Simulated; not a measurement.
**W$_{2}$Si: single-point calculation**

System: W$_{2}$Si (Pmmn, 6 atoms in the cell).
Method: DFT, PBE, plane waves, PAW, no spin polarisation.

The structure was made by a generator, so it may or may not be a known phase. Figures and captions count atoms from 1; the log counts them from 0 in places.

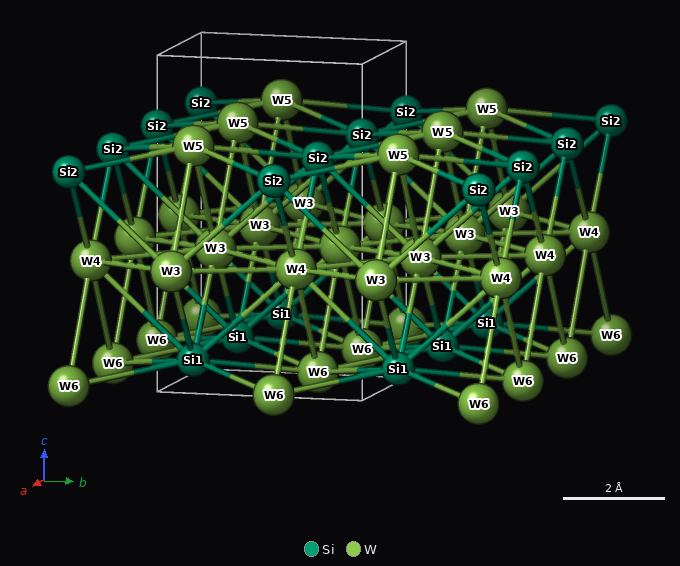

**Figure 1.** The input geometry (ball-and-stick view of the cell of the calculation, repeated 3 × 2 × 1, seen slightly off an axis; atoms are numbered from 1 in the order of the input). Near neighbours in the crystal (not all of them lie inside the picture): Si has 9 W at 2.46 to 2.85 Å; W has 4 Si at 2.56 to 2.85 Å and 6 W at 2.65 to 2.79 Å; W has 5 Si at 2.46 to 2.67 Å and 2 W at 2.79 Å.

## Input
```yaml
crystal:
  lattice:
    - [3.1699961838, 0.0, 0.0]
    - [0.0, 4.2328239833, 0.0]
    - [0.0, 0.0, 6.7540736153]
  atoms:
    - { symbol: Si, position: [0.5, 0.5, 0.2103640411] }
    - { symbol: Si, position: [0.0, 0.0, 0.7896359589] }
    - { symbol: W, position: [0.0, 0.5, 0.5074860604] }
    - { symbol: W, position: [0.5, 0.0, 0.4925139396] }
    - { symbol: W, position: [0.5, 0.5, 0.8466880066] }
    - { symbol: W, position: [0.0, 0.0, 0.1533119934] }
basis:
  ecutwfc: 420
kpoints:
  mp_grid: { grid: [12, 10, 6] }
hamiltonian:
  xc: pbe
scf:
  occupations: { method: gaussian, width: 0.1 }
  n_extra_bands: 16
output:
  forces: true
  eigenvalues: true
  stress: true
```

Machine: 1 thread of Intel Xeon (Granite Rapids), 128 GiB of memory available, shared host.

Launched with:
```bash
dft run input.yaml --threads 1 --pin off --max-ram 2560MiB --backend cpu --events-out ev --progress --plain --runs-dir out
```

## The program's output
```
scf.n_extra_bands = 16 over 32 filled bands (N_el = 64.0): the run solves 48 bands
Engine: dft, x86_64-unknown-linux-gnu
Pseudopotentials: kind: paw
Pseudopotential: Si, paw, valence charge 4, recommended cutoff 420 eV (normal), Si.paw
Pseudopotential: W, paw, valence charge 14, recommended cutoff 420 eV (normal), W.paw
Functional definition: PBE
  parameter kappa = 0.804
  parameter beta = 0.06672455060314922
  exchange = pbe_x(kappa = kappa, mu = beta*pi^2/3)
  correlation = pbe_c(beta = beta)
Crystal: 6 atoms, lattice volume = 90.626 Å³
Basis set: ecut = 420 eV, 1751 PW (Γ), exchange–correlation on 48×60×96 points (8 copies of the dense FFT grid, shifted against one another)
Bands: 48, of which v1, the nominal top of the filled ones, is band 32 counted from 1 (31 counted from 0)
Symmetry: 8 space group operations
Space group: Pmmn (ITA 59), of the structure as read, at distance tolerance 4.5e-5 Å
k-points: 168 of 720
Non-local potential: Si, projectors of the file, l = 0: 2, l = 1: 2, l = 2: 2
Non-local potential: W, projectors of the file, l = 0: 3, l = 1: 2, l = 2: 2, l = 3: 1
PAW form: soft (Blöchl's): semilocal exchange-correlation on the pseudo side does not see the compensation charge
PAW one-centre angular grid: Si, 110 points (default); XC on 64 Gauss nodes
PAW one-centre angular grid: W, 590 points (default); XC on 64 Gauss nodes
Initial density: superposition of atomic densities (neutral atoms: chi_scale 0, normalization atom), corrected by the library's trained network
Initial wavefunctions: pseudopotential atomic-orbital guess
Functional: x = pbe(κ = 0.804, μ = 0.2195149727645171), c = pbe(β = 0.06672455060314922)
SCF iter   1: F=—  HF=-42811.149503 eV  |F-HF|=—  |Δ(HF+E_count)|=         —  Δρ=6.37e-3  dr2=4.19e-2  ethr=1.77e-3  ⟨swp⟩=5.3  Hψ=33588  notcnv=0  defer=222
preconditioner: auto → Kerker (q_TF=auto, 2.575 Å⁻¹)  [metal: Δε(μ)=0.013 eV  Ē_g=8.109 eV  σ=0.100 eV  W_gap=0.07  n_scr=24 (ndim 8)  ℏωp=22.1 eV  f_vac=0.000  D(μ)=3.24/eV (n_scr^D=24)]
SCF iter   2: F=—  HF=-42811.146187 eV  |F-HF|=—  |Δ(HF+E_count)|=   3.32e-3  Δρ=3.73e-3  dr2=1.47e-2  ethr=6.55e-5  ⟨swp⟩=1.0  Hψ=9408  notcnv=0  defer=296
SCF iter   3: F=—  HF=-42811.144578 eV  |F-HF|=—  |Δ(HF+E_count)|=   1.61e-3  Δρ=4.11e-4  dr2=1.35e-4  ethr=2.30e-5  ⟨swp⟩=2.2  Hψ=8807  notcnv=0  defer=296
SCF iter   4: F=—  HF=-42811.144572 eV  |F-HF|=—  |Δ(HF+E_count)|=   5.88e-6  Δρ=7.95e-5  dr2=5.15e-6  ethr=2.12e-7  ⟨swp⟩=2.2  Hψ=9800  notcnv=0  defer=296
SCF iter   5: F=—  HF=-42811.144544 eV  |F-HF|=—  |Δ(HF+E_count)|=   2.76e-5  Δρ=1.91e-5  dr2=5.10e-7  ethr=8.05e-9  ⟨swp⟩=2.5  Hψ=9340  notcnv=0  defer=296
SCF iter   6: F=-42811.144544 eV  HF=-42811.144544 eV  |F-HF|=1.73e-8  |Δ(HF+E_count)|=   2.22e-8  Δρ=3.21e-6  dr2=2.32e-8  ethr=1.56e-10  ⟨swp⟩=9.8  Hψ=35104  notcnv=0
SCF 1 converged in 6 iterations: F = -42811.144544 eV  dr2 = 2.32e-8
  greatest PAW one-centre occupation: 1.000 electrons in one spin orbital (limit 2), on the W atom at site 5 (counted from 0), in its partial waves of l = 0
```

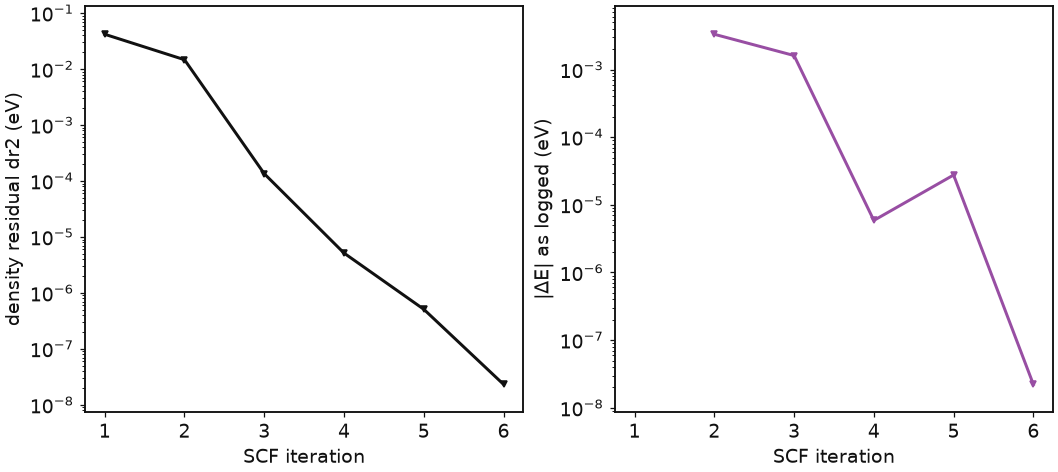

**Figure 2.** Convergence of the self-consistent field: density residual dr2 and size of the energy change against the SCF iteration. The residual falls at every step.

```
SCF converged after 6 iterations
Free energy (F): -42811.144544 eV
Harris-Foulkes:  -42811.144544 eV  (|F-HF|=1.73e-8)
Internal energy: -42811.127995 eV  (E = F + TS)
E sigma→0 (E₀):  -42811.136270 eV
Entropy (-TS):   -0.016549 eV (-2.758 meV/atom)
Fermi energy:    19.155930 eV
--- Per-component energies (eV) ---
  E_band       = -412.626513
  E_kinetic    = 1892.581029
  E_local      = -3365.862621  (includes V_loc(G=0)·N_el)
  E_nonlocal   = 54.409929
  E_hartree    = 1283.532825
  E_xc         = -1181.960137
  E_vxc        = -1053.949414  (∫ρ·V_xc dr)
  E_paw        = -35276.812709  (= ΣΔE_a)
  E_vpaw       = -506.870043  (= ΣTr[D̂ρ^β])
  E_aug_tail   = -0.000233  (compensation charges beyond the density's cutoff)
  E_ewald      = -6217.016078
  E_smearing   = -0.016549  (= −TS)
  E_closure    = 0.000000  (closes the sum)
  Σ components = -42811.144544   (vs F -42811.144544, Δ=0.00e0)
--- Forces (eV/Å), atoms counted from 1 ---
  atom   1  Si     0.00000000     0.00000000    -0.00092238
  atom   2  Si     0.00000000     0.00000000     0.00092238
  atom   3  W      0.00000000     0.00000000     0.00091980
  atom   4  W      0.00000000     0.00000000    -0.00091980
  atom   5  W      0.00000000     0.00000000    -0.00206695
  atom   6  W      0.00000000     0.00000000     0.00206695
  max |Σ_I F_I| component: 0.00e0 eV/Å
--- Stress (GPa, compression-positive) ---
       -0.008990       0.000000       0.000000
        0.000000      -0.004660       0.000000
        0.000000       0.000000       0.004175
  P = ⅓ Tr σ = -0.0032 GPa (-0.032 kbar)
--- Band table (eV; the first three rows and the last of 168) ---
  k-point 0: bands = ["-54.8934", "-54.7290", "-54.7146", "-54.6881", "-19.8673", "-19.4548", "-19.3866", "-19.1907", "-19.0016", "-18.9372", "-18.9276", "-18.9216", "-18.8148", "-18.7609", "-18.6454", "-18.4164", "7.2962", "9.4386", "11.7758", "13.2932", "13.6513", "14.7598", "15.7147", "15.8642", "15.9354", "16.3548", "16.7295", "16.7684", "16.9349", "18.4893", "18.7424", "19.1167", "19.9235", "20.3406", "20.5867", "20.9365", "21.6176", "21.8400", "21.9005", "22.4363", "22.8208", "22.9967", "24.1272", "24.6372", "25.7578", "25.9565", "27.0385", "27.8236"]
  k-point 1: bands = ["-54.8934", "-54.7304", "-54.7127", "-54.6887", "-19.8671", "-19.4590", "-19.3862", "-19.1814", "-19.0039", "-18.9512", "-18.9254", "-18.9073", "-18.8162", "-18.7648", "-18.6462", "-18.4165", "7.4104", "9.2634", "11.7784", "13.1663", "13.6831", "14.8253", "15.7193", "15.7874", "16.2014", "16.3825", "16.6035", "16.7287", "16.9364", "18.5872", "18.7720", "19.0525", "19.9919", "20.3959", "20.5704", "21.1294", "21.1882", "21.5825", "21.8020", "22.9447", "22.9587", "23.2628", "24.2222", "24.9265", "25.7167", "25.7565", "26.3095", "28.0804"]
  k-point 2: bands = ["-54.8933", "-54.7326", "-54.7091", "-54.6901", "-19.8668", "-19.4667", "-19.3854", "-19.1629", "-19.0083", "-18.9653", "-18.9213", "-18.8923", "-18.8198", "-18.7724", "-18.6479", "-18.4165", "7.7388", "8.8033", "11.8995", "12.8169", "13.7517", "15.0042", "15.6287", "15.7286", "16.3664", "16.4411", "16.6547", "16.7211", "16.9398", "18.8408", "18.8592", "18.9456", "20.0351", "20.1072", "20.3788", "21.1144", "21.5140", "21.6500", "21.7472", "22.5880", "23.1828", "24.3035", "24.5013", "25.1827", "25.4528", "25.7383", "25.7538", "27.0470"]
  k-point 167: bands = ["-54.7883", "-54.7883", "-54.7068", "-54.7068", "-19.8674", "-19.8674", "-19.3398", "-19.3398", "-18.9538", "-18.9538", "-18.9380", "-18.9380", "-18.9182", "-18.9182", "-18.5122", "-18.5122", "10.3003", "10.3003", "12.9041", "12.9041", "14.8719", "14.8719", "15.3383", "15.3383", "16.1254", "16.1254", "16.1701", "16.1701", "16.6949", "16.6949", "18.3697", "18.3697", "20.7138", "20.7138", "21.7247", "21.7247", "22.0375", "22.0375", "22.2314", "22.2314", "22.6774", "22.6774", "23.1785", "23.1785", "25.5346", "25.5346", "28.5660", "28.5660"]
```

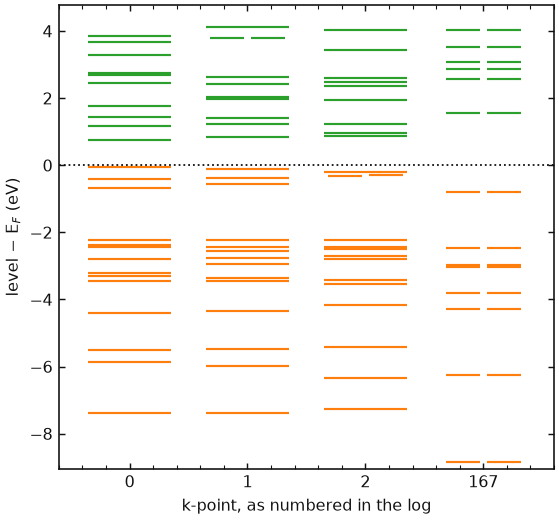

**Figure 3.** Kohn–Sham levels near the Fermi level (dotted) at the few k-points that the log prints; levels within 0.02 eV of each other stand side by side. The system is metallic on the full mesh.

## Results in brief

| quantity | value |
| --- | --- |
| outcome | converged |
| space group (tolerance 0.01 Å) | Pmmn (59) |
| electrons treated | 64 |
| free energy | −42811.1445 eV |
| Fermi energy | 19.156 eV |
| gap on the k-point mesh | none (metallic) |
| pressure | 0.00 GPa |
| largest force (length of the vector) | 0.002 eV/Å |
| wall time | 14 s |
| peak memory | 0.76 GiB |

## Remarks

Settings chosen away from the usual ones: scf.n_extra_bands set to 16. Spin–orbit coupling is left out, which matters for W.
